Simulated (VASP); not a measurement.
# ZrSe₃: zone-centre modes as displacements

ZrSe₃ (space group P2₁/m, No. 11), a = 5.506 Å, b = 3.784 Å, c = 10.257 Å and β = 97.0°. Drawn is one of the zone-centre modes. The arrows give direction and relative size of each atom's displacement. Modes computed with PBE in VASP (4 × 6 × 4 k-points), at the computed lattice constants.

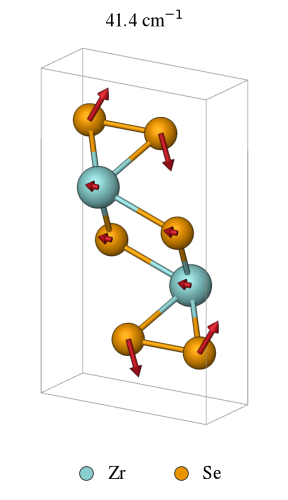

The mode at 41.4 cm⁻¹: Se has 93 % of the kinetic energy.

Its layers are held together partly by dispersion forces, which PBE leaves out, so spacings and soft modes between them are uncertain.

Measured cost: 11 min on 8 MPI ranks of Intel Xeon 6975P-C (Granite Rapids), shared host (VASP, finite displacements, PBE, ZrSe3, 8 atoms, k-mesh 4×6×4, cutoff 450 eV).
